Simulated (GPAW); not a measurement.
Computed Nb L₃ edges (GPAW, LDA, excited-electron core hole (neutral cell), supercells with 5.4 to 7.1 Å between holes, Gaussian full width 1.66 eV up to 4 eV, rising linearly to 3.5 eV at 25 eV) of these absorbers are given in random order:
A. NbRu (C2/m): 4 Ru at 2.68 Å, 4 Nb at 2.85 Å, 4 Ru at 3.14 to 3.15 Å and 2 Nb at 3.27 Å (14-fold, site symmetry 2/m)
B. NbRu (Pm-3m): 8 Ru at 2.76 Å and 6 Nb at 3.18 Å (cube and octahedron, as in bcc, site symmetry m-3m)

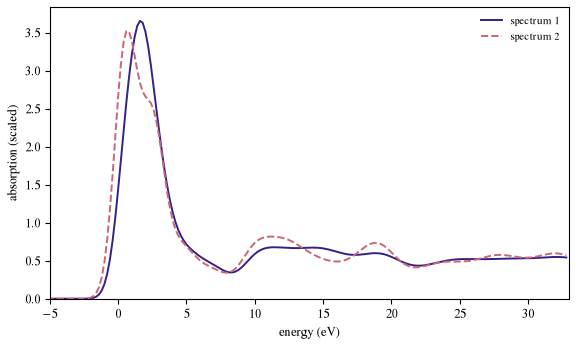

Energy from each zero; mean of 1 over the first 20 eV.

Q: Which spectrum belongs to which crystal?

Spectrum 1 is A (maxima 1.6 eV (3.65) and 11.4 eV (0.68) above its zero). Spectrum 2 is B (maxima 0.6 eV (3.52) and 11.2 eV (0.82) above its zero). After the best relative shift (up to 4 eV allowed) the shapes differ by 14 % r.m.s. (of the curve's own r.m.s. level). Between 0 and 30 eV on the axis shown, they part most near 0.2 eV, where NbRu (Pm-3m) is higher by 1.3. The computed edges of the forms differ. How much of a difference is left by the finite cells wasn't tested for these crystals.

Only the L₃ part is meant: spin–orbit coupling of the core level isn't computed and the L₂ copy isn't added. The script folds with a Gaussian, whereas the core hole's own line is a Lorentzian, so the onset is too steep and the first peak too high. Lifetime broadening is put in by hand, and intensities beyond about 20 eV depend on it. Some cells keep the holes under 6.5 Å apart, so shapes are probably not fully converged. The structures are entries of the Crystallography Open Database and the Materials Project (computed), used as given.

Measured cost of this study's runs, whether or not they are used above (GPAW, LDA, NbRu, cutoff 430 eV), on shared hosts:

| run | atoms | k-mesh | spectrum's k-mesh | empty bands | core hole | hardware | wall time |
| --- | --- | --- | --- | --- | --- | --- | --- |
| SCF | 2 | 8×8×8 | – | – | – | 4 MPI ranks of Arm Neoverse V2 | 7.3 s |
| SCF | 18 | 4×4×4 | – | – | – | 4 MPI ranks of Arm Neoverse V2 | 3.2 min |
| core-level spectrum | 18 | 4×4×4 | 4×4×4 | 265 | XCH | 4 MPI ranks of Arm Neoverse V2 | 10 min |
| SCF | 6 | 6×6×5 | – | – | – | 4 MPI ranks of Arm Neoverse V2 | 24 s |
| SCF | 2 | 9×9×6 | – | – | – | 2 MPI ranks of Arm Neoverse N1 | 32 s |
| SCF | 8 | 6×6×6 | – | – | – | 2 MPI ranks of Arm Neoverse N1 | 5.6 min |
| core-level spectrum | 8 | 6×6×6 | 6×6×6 | 120 | XCH | 2 MPI ranks of Arm Neoverse N1 | 21 min |

[Hosts, paths, dates, database ids (printed as entryN), source tags and the programs' standing remarks are cut or masked in the printed files.]
